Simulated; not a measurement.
# LaNbO: one candidate of a structure search, part 2 of 3

Aim: relax a trial structure of LaNbO and see where it ends.

DFT PBE, scalar-relativistic, plane waves, PAW. The steps go on from the part before.

## Step 3: A loose first relaxation

File input.yaml:

```yaml
crystal:
  lattice:
    - [4.10564295, 0.0, 0.0]
    - [-2.05282148, 3.55559109, 0.0]
    - [0.0, 0.0, 4.06465208]
  atoms:
    - { symbol: La, position: [0.0, 0.0, 0.0] }
    - { symbol: Nb, position: [0.33333333, 0.66666667, 0.5] }
    - { symbol: O, position: [0.66666667, 0.33333333, 0.5] }
basis:
  ecutwfc: 420
kpoints:
  mp_grid: { grid: [6, 6, 4] }
hamiltonian:
  xc: pbe
scf:
  occupations: { method: gaussian, width: 0.1 }
  lower_state_search: "off"
output:
  forces: true
  stress: true
  eigenvalues: true
relax:
  adjacent_minimum: "off"
  f_tol: 0.04
  max_steps: 70
  cell: { stress_tol: 0.4 }
```

On the command line:

```console
> dft run input.yaml --threads 1 --pin off --max-ram 2560MiB --backend cpu --events-out ev --progress --plain --runs-dir out
```

The log of the run:

```text
Warning: RAYON_NUM_THREADS=1 ignored (pool sized by the plan → 1); use --threads N
Engine: dft, x86_64-unknown-linux-gnu
Pseudopotentials: kind: paw
Pseudopotential: La, paw, valence charge 11, recommended cutoff 420 eV (normal), La.paw
Pseudopotential: Nb, paw, valence charge 13, recommended cutoff 420 eV (normal), Nb.paw
Pseudopotential: O, paw, valence charge 6, recommended cutoff 420 eV (normal), O.paw
Functional definition: PBE
  parameter kappa = 0.804
  parameter beta = 0.06672455060314922
  exchange = pbe_x(kappa = kappa, mu = beta*pi^2/3)
  correlation = pbe_c(beta = beta)
Crystal: 3 atoms, lattice volume = 59.336 Å³
Basis set: ecut = 420 eV, 1177 PW (Γ), exchange–correlation on 60×60×60 points (8 copies of the dense FFT grid, shifted against one another)
Bands: 19, of which v1, the nominal top of the filled ones, is band 15 counted from 1 (14 counted from 0)
Symmetry: 12 space group operations
Space group: P-6m2 (ITA 187), of the structure as read, at distance tolerance 3.9e-5 Å
k-points: 21 of 144 (time reversal used)
Non-local potential: La, projectors of the file, l = 0: 3, l = 1: 2, l = 2: 2, l = 3: 3
Non-local potential: Nb, projectors of the file, l = 0: 3, l = 1: 2, l = 2: 2, l = 3: 1
Non-local potential: O, projectors of the file, l = 0: 2, l = 1: 2, l = 2: 1
PAW form: soft (Blöchl's): semilocal exchange-correlation on the pseudo side does not see the compensation charge
PAW one-centre angular grid: La, 590 points (default); XC on 64 Gauss nodes
PAW one-centre angular grid: Nb, 590 points (default); XC on 64 Gauss nodes
PAW one-centre angular grid: O, 110 points (default); XC on 64 Gauss nodes
Initial density: superposition of atomic densities (neutral atoms: chi_scale 0, normalization atom), corrected by the library's trained network
Initial wavefunctions: pseudopotential atomic-orbital guess
Functional: x = pbe(κ = 0.804, μ = 0.2195149727645171), c = pbe(β = 0.06672455060314922)
SCF iter   1: F=—  HF=-11368.584932 eV  |F-HF|=—  |Δ(HF+E_count)|=         —  Δρ=9.58e-3  dr2=1.06e-1  ethr=1.77e-3  ⟨swp⟩=4.0  Hψ=1715  notcnv=0
preconditioner: auto → Kerker (q_TF=auto, 2.435 Å⁻¹)  [metal: Δε(μ)=0.027 eV  Ē_g=9.571 eV  σ=0.100 eV  W_gap=0.15  n_scr=20 (ndim 8)  ℏωp=21.6 eV  f_vac=0.000  D(μ)=2.95/eV (n_scr^D=20)]
SCF iter   2: F=—  HF=-11368.571371 eV  |F-HF|=—  |Δ(HF+E_count)|=   1.36e-2  Δρ=4.18e-3  dr2=1.17e-2  ethr=3.53e-4  ⟨swp⟩=2.3  Hψ=679  notcnv=0
SCF iter   3: F=—  HF=-11368.570647 eV  |F-HF|=—  |Δ(HF+E_count)|=   7.24e-4  Δρ=2.54e-3  dr2=4.05e-3  ethr=3.90e-5  ⟨swp⟩=2.2  Hψ=631  notcnv=0
SCF iter   4: F=—  HF=-11368.570391 eV  |F-HF|=—  |Δ(HF+E_count)|=   2.57e-4  Δρ=1.81e-3  dr2=2.29e-3  ethr=1.35e-5  ⟨swp⟩=2.0  Hψ=648  notcnv=0
SCF iter   5: F=—  HF=-11368.570007 eV  |F-HF|=—  |Δ(HF+E_count)|=   3.84e-4  Δρ=3.56e-4  dr2=6.60e-5  ethr=7.63e-6  ⟨swp⟩=2.0  Hψ=514  notcnv=0
SCF iter   6: F=—  HF=-11368.569991 eV  |F-HF|=—  |Δ(HF+E_count)|=   1.63e-5  Δρ=6.78e-5  dr2=1.88e-6  ethr=2.20e-7  ⟨swp⟩=2.3  Hψ=679  notcnv=0
SCF iter   7: F=-11368.569992 eV  HF=-11368.569992 eV  |F-HF|=7.87e-8  |Δ(HF+E_count)|=   1.27e-6  Δρ=1.28e-5  dr2=8.79e-8  ethr=3.33e-10  ⟨swp⟩=5.4  Hψ=2093  notcnv=0
SCF 1 converged in 7 iterations: F = -11368.569992 eV  dr2 = 8.79e-8
relax step   1: F+E_penalty+E_count = -11368.56999209 eV  Δ(F+E_penalty+E_count) = +0.000e0 eV  max|allowed force component| = 1.049e-16 eV/Å  Δτ_max = 0.0000 Å  P = -7.504 GPa  Ω = 59.336 Å³  (7 SCF iters, dr2 threshold 1.00e-7 eV, accepted)
Crystal: 3 atoms, lattice volume = 54.899 Å³
Basis set: ecut = 420 eV, 1105 PW (Γ), exchange–correlation on 60×60×60 points (8 copies of the dense FFT grid, shifted against one another)
Initial density: handed on by an earlier stage of this run
Initial wavefunctions: those handed on with the density
iter 1 solved again at ethr=4.20e-4 eV; its pass at ethr=3.10e-3 eV (dr2=1.26e-1 eV) is discarded
SCF iter   1: F=—  HF=-11369.006166 eV  |F-HF|=—  |Δ(HF+E_count)|=         —  Δρ=1.03e-2  dr2=1.25e-1  ethr=4.20e-4  ⟨swp⟩=1.5  Hψ=3391  notcnv=0
preconditioner: auto → Kerker (q_TF=auto, 2.467 Å⁻¹)  [metal: Δε(μ)=0.061 eV  Ē_g=9.982 eV  σ=0.100 eV  W_gap=0.31  n_scr=20 (ndim 8)  ℏωp=22.4 eV  f_vac=0.000  D(μ)=2.28/eV (n_scr^D=20)]
SCF iter   2: F=—  HF=-11368.986745 eV  |F-HF|=—  |Δ(HF+E_count)|=   1.94e-2  Δρ=6.18e-3  dr2=3.40e-2  ethr=4.17e-4  ⟨swp⟩=2.2  Hψ=506  notcnv=0
SCF iter   3: F=—  HF=-11368.980119 eV  |F-HF|=—  |Δ(HF+E_count)|=   6.63e-3  Δρ=3.76e-3  dr2=1.17e-2  ethr=1.13e-4  ⟨swp⟩=2.0  Hψ=630  notcnv=0
SCF iter   4: F=—  HF=-11368.978115 eV  |F-HF|=—  |Δ(HF+E_count)|=   2.00e-3  Δρ=1.28e-3  dr2=8.28e-4  ethr=3.89e-5  ⟨swp⟩=2.0  Hψ=534  notcnv=0
SCF iter   5: F=—  HF=-11368.978010 eV  |F-HF|=—  |Δ(HF+E_count)|=   1.05e-4  Δρ=4.83e-4  dr2=9.68e-5  ethr=2.76e-6  ⟨swp⟩=2.2  Hψ=728  notcnv=0
SCF iter   6: F=—  HF=-11368.977991 eV  |F-HF|=—  |Δ(HF+E_count)|=   1.95e-5  Δρ=7.60e-5  dr2=3.30e-6  ethr=3.23e-7  ⟨swp⟩=2.4  Hψ=687  notcnv=0
SCF iter   7: F=-11368.977992 eV  HF=-11368.977992 eV  |F-HF|=2.82e-8  |Δ(HF+E_count)|=   8.34e-7  Δρ=1.72e-5  dr2=2.13e-7  ethr=1.00e-9  ⟨swp⟩=6.2  Hψ=2322  notcnv=0
SCF 2 converged in 7 iterations: F = -11368.977992 eV  dr2 = 2.13e-7
relax step   2: F+E_penalty+E_count = -11368.97799166 eV  Δ(F+E_penalty+E_count) = -4.080e-1 eV  max|allowed force component| = 1.727e-16 eV/Å  Δτ_max = 0.0000 Å  P = -0.564 GPa  Ω = 54.899 Å³  energy of the carried Pulay correction = +5.990e-3 eV  (7 SCF iters, dr2 threshold 3.00e-7 eV, accepted)
Crystal: 3 atoms, lattice volume = 54.114 Å³
Basis set: ecut = 420 eV, 1035 PW (Γ), exchange–correlation on 60×60×60 points (8 copies of the dense FFT grid, shifted against one another)
iter 1 solved again at ethr=1.61e-4 eV; its pass at ethr=3.10e-3 eV (dr2=4.84e-2 eV) is discarded
SCF iter   1: F=—  HF=-11369.217661 eV  |F-HF|=—  |Δ(HF+E_count)|=         —  Δρ=7.42e-3  dr2=4.74e-2  ethr=1.61e-4  ⟨swp⟩=1.4  Hψ=3534  notcnv=0
preconditioner: auto → Resta (q_TF=auto, 2.473 Å⁻¹)  ε∞=5.9  [insulator: Δε(μ)=0.141 eV  Ē_g=10.188 eV  σ=0.100 eV  W_gap=0.51  n_scr=20 (ndim 8)  ℏωp=22.6 eV  f_vac=0.000  D(μ)=1.35/eV (n_scr^D=8)  ε∞_Penn≈5.9]
SCF iter   2: F=—  HF=-11369.208808 eV  |F-HF|=—  |Δ(HF+E_count)|=   8.85e-3  Δρ=4.00e-3  dr2=1.21e-2  ethr=1.58e-4  ⟨swp⟩=2.5  Hψ=605  notcnv=0
preconditioner: auto → Kerker (q_TF=auto, 2.473 Å⁻¹)  [metal: Δε(μ)=0.077 eV  Ē_g=10.162 eV  σ=0.100 eV  W_gap=0.38  n_scr=20 (ndim 8)  ℏωp=22.6 eV  f_vac=0.000  D(μ)=1.45/eV (n_scr^D=8)]
SCF iter   3: F=—  HF=-11369.206549 eV  |F-HF|=—  |Δ(HF+E_count)|=   2.26e-3  Δρ=2.46e-3  dr2=3.74e-3  ethr=4.05e-5  ⟨swp⟩=2.0  Hψ=648  notcnv=0
SCF iter   4: F=—  HF=-11369.205907 eV  |F-HF|=—  |Δ(HF+E_count)|=   6.42e-4  Δρ=4.69e-4  dr2=7.99e-5  ethr=1.25e-5  ⟨swp⟩=2.0  Hψ=606  notcnv=0
SCF iter   5: F=—  HF=-11369.205895 eV  |F-HF|=—  |Δ(HF+E_count)|=   1.23e-5  Δρ=2.23e-4  dr2=1.88e-5  ethr=2.66e-7  ⟨swp⟩=2.1  Hψ=649  notcnv=0
SCF iter   6: F=—  HF=-11369.205898 eV  |F-HF|=—  |Δ(HF+E_count)|=   3.44e-6  Δρ=4.49e-5  dr2=9.72e-7  ethr=6.26e-8  ⟨swp⟩=2.3  Hψ=614  notcnv=0
SCF iter   7: F=-11369.205898 eV  HF=-11369.205898 eV  |F-HF|=2.83e-8  |Δ(HF+E_count)|=   3.75e-7  Δρ=1.15e-5  dr2=1.24e-7  ethr=1.00e-9  ⟨swp⟩=8.0  Hψ=2328  notcnv=0
SCF 3 converged in 7 iterations: F = -11369.205898 eV  dr2 = 1.24e-7
relax step   3: F+E_penalty+E_count = -11369.20589845 eV  Δ(F+E_penalty+E_count) = -2.279e-1 eV  max|allowed force component| = 1.172e-16 eV/Å  Δτ_max = 0.0000 Å  P = +1.707 GPa  Ω = 54.114 Å³  energy of the carried Pulay correction = +6.875e-3 eV  (7 SCF iters, dr2 threshold 3.00e-7 eV, accepted)
[... from here on, the SCF cycles and remarks between the steps are left out ...]
relax step   4: F+E_penalty+E_count = -11369.32777095 eV  Δ(F+E_penalty+E_count) = -1.219e-1 eV  max|allowed force component| = 4.934e-17 eV/Å  Δτ_max = 0.0000 Å  P = +1.814 GPa  Ω = 54.648 Å³  energy of the carried Pulay correction = +5.848e-3 eV  (7 SCF iters, dr2 threshold 3.00e-7 eV, accepted)
relax step   5: F+E_penalty+E_count = -11369.40400085 eV  Δ(F+E_penalty+E_count) = -7.623e-2 eV  max|allowed force component| = 1.419e-16 eV/Å  Δτ_max = 0.0000 Å  P = +1.102 GPa  Ω = 55.583 Å³  energy of the carried Pulay correction = +4.253e-3 eV  (7 SCF iters, dr2 threshold 3.00e-7 eV, accepted)
relax step   6: F+E_penalty+E_count = -11369.43106132 eV  Δ(F+E_penalty+E_count) = -2.706e-2 eV  max|allowed force component| = 1.172e-16 eV/Å  Δτ_max = 0.0000 Å  P = +0.307 GPa  Ω = 56.578 Å³  energy of the carried Pulay correction = +2.591e-3 eV  (7 SCF iters, dr2 threshold 3.00e-7 eV, accepted)
relax step   7: F+E_penalty+E_count = -11369.43175866 eV  Δ(F+E_penalty+E_count) = -6.973e-4 eV  max|allowed force component| = 3.392e-17 eV/Å  Δτ_max = 0.0000 Å  P = +0.017 GPa  Ω = 56.840 Å³  energy of the carried Pulay correction = +2.171e-3 eV  (7 SCF iters, dr2 threshold 3.00e-7 eV, accepted)
relax step   8: F+E_penalty+E_count = -11369.52810408 eV  Δ(F+E_penalty+E_count) = -9.635e-2 eV  max|allowed force component| = 4.318e-17 eV/Å  Δτ_max = 0.0000 Å  P = +1.698 GPa  Ω = 56.840 Å³  stress off target by 4.85e0 GPa  SCF on the basis re-selected at this cell (its energy is not comparable with the rows above)  (6 SCF iters)
relax step   9: F+E_penalty+E_count = -11369.60515803 eV  Δ(F+E_penalty+E_count) = -7.705e-2 eV  max|allowed force component| = 4.934e-17 eV/Å  Δτ_max = 0.0000 Å  P = +2.319 GPa  Ω = 57.658 Å³  energy of the carried Pulay correction = -1.083e-3 eV  (7 SCF iters, dr2 threshold 3.00e-7 eV, accepted)
relax step  10: F+E_penalty+E_count = -11369.68539891 eV  Δ(F+E_penalty+E_count) = -8.024e-2 eV  max|allowed force component| = 3.238e-17 eV/Å  Δτ_max = 0.0000 Å  P = +0.795 GPa  Ω = 59.319 Å³  energy of the carried Pulay correction = -3.280e-3 eV  (7 SCF iters, dr2 threshold 3.00e-7 eV, accepted)
relax step  11: F+E_penalty+E_count = -11369.73891093 eV  Δ(F+E_penalty+E_count) = -5.351e-2 eV  max|allowed force component| = 1.141e-16 eV/Å  Δτ_max = 0.0000 Å  P = +1.576 GPa  Ω = 59.884 Å³  energy of the carried Pulay correction = -3.980e-3 eV  (6 SCF iters, dr2 threshold 3.00e-7 eV, accepted)
relax step  12: F+E_penalty+E_count = -11369.75185439 eV  Δ(F+E_penalty+E_count) = -1.294e-2 eV  max|allowed force component| = 8.943e-17 eV/Å  Δτ_max = 0.0000 Å  P = +0.275 GPa  Ω = 61.031 Å³  energy of the carried Pulay correction = -5.450e-3 eV  (6 SCF iters, dr2 threshold 3.00e-7 eV, accepted)
relax step  13: F+E_penalty+E_count = -11369.75274747 eV  Δ(F+E_penalty+E_count) = -8.931e-4 eV  max|allowed force component| = 6.476e-17 eV/Å  Δτ_max = 0.0000 Å  P = +0.005 GPa  Ω = 61.401 Å³  energy of the carried Pulay correction = -5.915e-3 eV  (6 SCF iters, dr2 threshold 3.00e-7 eV, accepted)
relax step  14: F+E_penalty+E_count = -11369.79323747 eV  Δ(F+E_penalty+E_count) = -4.049e-2 eV  max|allowed force component| = 1.334e-16 eV/Å  Δτ_max = 0.0000 Å  P = +0.799 GPa  Ω = 61.401 Å³  stress off target by 1.98e0 GPa  SCF on the basis re-selected at this cell (its energy is not comparable with the rows above)  (6 SCF iters)
relax step  15: F+E_penalty+E_count = -11369.80188348 eV  Δ(F+E_penalty+E_count) = -8.646e-3 eV  max|allowed force component| = 8.095e-17 eV/Å  Δτ_max = 0.0000 Å  P = +0.218 GPa  Ω = 62.333 Å³  energy of the carried Pulay correction = -1.235e-3 eV  (6 SCF iters, dr2 threshold 3.00e-7 eV, accepted)
relax step  16: F+E_penalty+E_count = -11369.80330877 eV  Δ(F+E_penalty+E_count) = -1.425e-3 eV  max|allowed force component| = 9.984e-17 eV/Å  Δτ_max = 0.0000 Å  P = +0.122 GPa  Ω = 62.844 Å³  energy of the carried Pulay correction = -1.972e-3 eV  (6 SCF iters, dr2 threshold 3.00e-7 eV, accepted)
iter 1 solved again at ethr=1.35e-7 eV; its pass at ethr=3.10e-3 eV (dr2=4.05e-5 eV) is discarded
SCF iter   1: F=—  HF=-11369.805829 eV  |F-HF|=—  |Δ(HF+E_count)|=         —  Δρ=1.98e-4  dr2=3.39e-6  ethr=1.35e-7  ⟨swp⟩=3.6  Hψ=2976  notcnv=0
preconditioner: auto → Kerker (q_TF=auto, 2.412 Å⁻¹)  [metal: Δε(μ)=0.035 eV  Ē_g=10.268 eV  σ=0.100 eV  W_gap=0.19  n_scr=22 (ndim 8)  ℏωp=20.9 eV  f_vac=0.000  D(μ)=4.34/eV (n_scr^D=36)]
SCF iter   2: F=—  HF=-11369.805939 eV  |F-HF|=—  |Δ(HF+E_count)|=   1.10e-4  Δρ=9.89e-5  dr2=6.73e-7  ethr=1.13e-8  ⟨swp⟩=2.0  Hψ=566  notcnv=0
SCF iter   3: F=—  HF=-11369.805946 eV  |F-HF|=—  |Δ(HF+E_count)|=   7.09e-6  Δρ=1.57e-5  dr2=2.51e-8  ethr=2.24e-9  ⟨swp⟩=2.0  Hψ=599  notcnv=0
iter 4 did not close the SCF: its close was put off for the readings that it lacked (scf_convergence_deferred on its scf_iter line)
SCF iter   4: F=-11369.805946 eV  HF=-11369.805946 eV  |F-HF|=6.57e-10  |Δ(HF+E_count)|=   1.69e-7  Δρ=1.57e-6  dr2=8.00e-10  ethr=8.36e-11  ⟨swp⟩=2.0  Hψ=687  notcnv=0
iter 5 did not close the SCF: its close was put off for the readings that it lacked (scf_convergence_deferred on its scf_iter line)
SCF iter   5: F=-11369.805946 eV  HF=-11369.805946 eV  |F-HF|=9.09e-11  |Δ(HF+E_count)|=  8.22e-10  Δρ=4.06e-7  dr2=2.29e-10  ethr=2.67e-12  ⟨swp⟩=2.0  Hψ=603  notcnv=0
SCF iter   6: F=-11369.805946 eV  HF=-11369.805946 eV  |F-HF|=5.46e-12  |Δ(HF+E_count)|=  3.82e-11  Δρ=1.17e-7  dr2=1.34e-11  ethr=1.00e-12  ⟨swp⟩=3.3  Hψ=1331  notcnv=0
SCF 17 converged in 6 iterations: F = -11369.805946 eV  dr2 = 1.34e-11
relax step  17: F+E_penalty+E_count = -11369.80594633 eV  Δ(F+E_penalty+E_count) = -2.638e-3 eV  max|allowed force component| = 3.084e-17 eV/Å  Δτ_max = 0.0000 Å  P = +0.143 GPa  Ω = 62.844 Å³  stress off target by 2.07e-1 GPa  SCF on the basis re-selected at this cell (its energy is not comparable with the rows above)  (6 SCF iters)
basis re-selected at this cell: Δ(F+E_penalty+E_count) = -2.638e-3 eV, ΔP = +0.020 GPa vs the last step (what re-selecting the basis moved, of the pressure what is left beyond the Pulay correction that the steps carried, after the strain that the cell walked since its last selection, with what the two solves' SCF thresholds leave and, on support functions, any second-order correction that the steps lacked; it is no measure of the basis error at this ecutwfc). This SCF's stress stands 2.07e-1 GPa from its target on what of the cell is left free (relax.cell.stress_tol is 4.00e-1 GPa) and its largest allowed force component is 3.08e-17 eV/Å (relax.f_tol is 4.00e-2 eV/Å): within both
SCF converged after 6 iterations
Free energy (F): -11369.805946 eV
Harris-Foulkes:  -11369.805946 eV  (|F-HF|=5.46e-12)
Internal energy: -11369.784228 eV  (E = F + TS)
E sigma→0 (E₀):  -11369.795087 eV
Entropy (-TS):   -0.021718 eV (-7.239 meV/atom)
Fermi energy:    13.115601 eV
--- Per-component energies (eV) ---
  E_band       = -161.049181
  E_kinetic    = 763.034240
  E_local      = -1839.203545  (includes V_loc(G=0)·N_el)
  E_nonlocal   = 262.660961
  E_hartree    = 655.855939
  E_xc         = -387.926795
  E_vxc        = -453.797490  (∫ρ·V_xc dr)
  E_paw        = -8647.028401  (= ΣΔE_a)
  E_vpaw       = -205.457721  (= ΣTr[D̂ρ^β])
  E_aug_tail   = 0.002424  (compensation charges beyond the density's cutoff)
  E_ewald      = -2177.179051
  E_smearing   = -0.021718  (= −TS)
  E_closure    = 0.000000  (closes the sum)
  Σ components = -11369.805946   (vs F -11369.805946, Δ=0.00e0)
--- Forces (eV/Å), atoms counted from 1 ---
  atom   1  La    -0.00000000     0.00000000    -0.00000000
  atom   2  Nb     0.00000000     0.00000000     0.00000000
  atom   3  O      0.00000000    -0.00000000    -0.00000000
  max |Σ_I F_I| component: 1.85e-17 eV/Å
--- Stress (GPa, compression-positive) ---
        0.110804      -0.000000       0.000000
       -0.000000       0.110804       0.000000
        0.000000       0.000000       0.206770
  P = ⅓ Tr σ = 0.1428 GPa (1.428 kbar)
--- Band table (eV; the first three rows and the last of 21) ---
  k-point 0: bands = ["-42.6896", "-19.6072", "-18.8088", "-18.8088", "-18.6052", "-7.8583", "-3.4287", "-2.3286", "-2.3286", "5.2867", "5.2867", "7.3360", "9.8596", "12.1988", "13.6154", "13.6154", "14.1303", "14.6485", "14.8122"]
  k-point 1: bands = ["-42.6896", "-19.6140", "-18.8088", "-18.8088", "-18.5964", "-7.8662", "-3.4236", "-2.3285", "-2.3285", "5.2837", "5.2837", "7.1373", "10.4992", "12.2982", "13.5543", "13.5543", "13.7886", "14.4762", "15.1061"]
  k-point 2: bands = ["-42.6896", "-19.6207", "-18.8088", "-18.8088", "-18.5877", "-7.8741", "-3.4186", "-2.3285", "-2.3285", "5.2807", "5.2807", "6.9804", "11.5058", "12.0161", "13.5000", "13.5000", "13.8415", "14.1878", "14.5717"]
  k-point 20: bands = ["-42.6588", "-19.2802", "-19.2452", "-19.0037", "-18.5643", "-6.9469", "-3.6946", "-3.6761", "-3.0354", "5.9930", "6.6060", "7.3028", "11.3452", "11.4391", "11.5667", "13.3581", "14.4131", "14.5570", "14.8279"]
--- Relaxed structure (14 steps of the walk, 14 accepted, 3 SCFs on fresh bases) ---
  F+E_penalty+E_count = -11369.80594633 eV   max|allowed force component| = 3.084e-17 eV/Å   (the final SCF, on the basis selected at the relaxed cell)
  cell:  # Å, volume = 62.8438 Å³
    - [3.4883893463672924, 2.452749332283424e-9, 0.0]
    - [-1.744194675307789, 3.0210337910186933, 0.0]
    - [0.0, 0.0, 5.963238057161245]
  atoms:
    - { symbol: La, position: [4.02373338734962e-34, 6.379579178991213e-34, 0.0] }
    - { symbol: Nb, position: [0.33333333333333326, 0.6666666666666665, 0.5000000000000001] }
    - { symbol: O, position: [0.6666666666666666, 0.33333333333333326, 0.5000000000000001] }
```

Run time: 2.1 min. Hardware: 1 thread of AMD EPYC (Zen 3), shared host; peak memory 0.39 GiB.

The steps of the relaxation:

| step | E - E(step 1) (eV/cell) | largest force component (eV/Å) | pressure (GPa) | volume (Å³) |
| --- | --- | --- | --- | --- |
| 1 | 0.0000 | 0.0000 | -7.50 | 59.34 |
| 2 | -0.4080 | 0.0000 | -0.56 | 54.90 |
| 3 | -0.6359 | 0.0000 | 1.71 | 54.11 |
| 4 | -0.7578 | 0.0000 | 1.81 | 54.65 |
| 5 | -0.8340 | 0.0000 | 1.10 | 55.58 |
| 6 | -0.8611 | 0.0000 | 0.31 | 56.58 |
| 7 | -0.8618 | 0.0000 | 0.02 | 56.84 |
| 8 | -0.9581 | 0.0000 | 1.70 | 56.84 |
| 9 | -1.0352 | 0.0000 | 2.32 | 57.66 |
| 10 | -1.1154 | 0.0000 | 0.80 | 59.32 |
| 11 | -1.1689 | 0.0000 | 1.58 | 59.88 |
| 12 | -1.1819 | 0.0000 | 0.28 | 61.03 |
| 13 | -1.1828 | 0.0000 | 0.01 | 61.40 |
| 14 | -1.2232 | 0.0000 | 0.80 | 61.40 |
| 15 | -1.2319 | 0.0000 | 0.22 | 62.33 |
| 16 | -1.2333 | 0.0000 | 0.12 | 62.84 |
| 17 | -1.2360 | 0.0000 | 0.14 | 62.84 |

Step 1 is the start. Steps 8, 14, 17 each repeat the geometry before them on a plane-wave basis chosen anew, so the energy can jump there without any move.

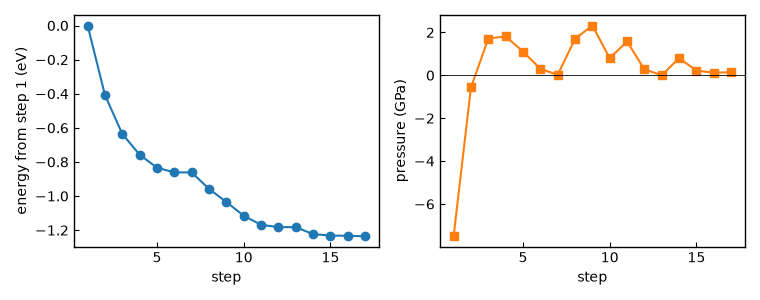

Energy and pressure along the relaxation.

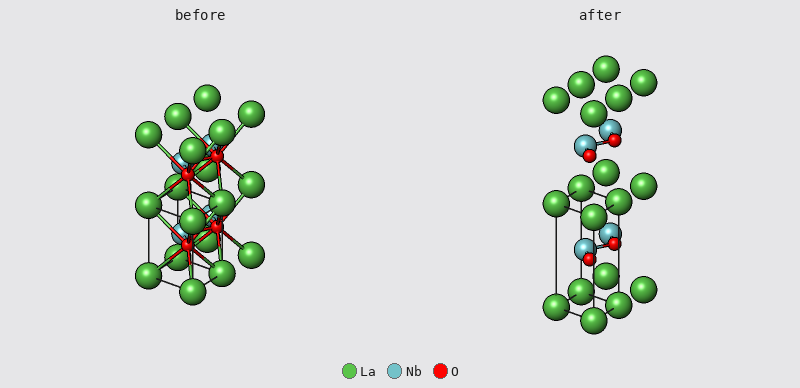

The structure before (left) and after (right) the relaxation, drawn at the same scale.

|  | before | after | change |
| --- | --- | --- | --- |
| a (Å) | 4.106 | 3.488 | -15.0 % |
| b (Å) | 4.106 | 3.488 | -15.0 % |
| c (Å) | 4.065 | 5.963 | +46.7 % |
| volume (Å³/atom) | 19.78 | 20.95 | +5.9 % |
| shortest distance (Å) | 2.370 | 2.014 | -15.0 % |
| space group (0.01 Å) | P-6m2 | P-6m2 | same |

Forces and stress were held to the start's 12 operations: a distortion of lower symmetry was not tested.

(Part 2 of 3 ends here.)
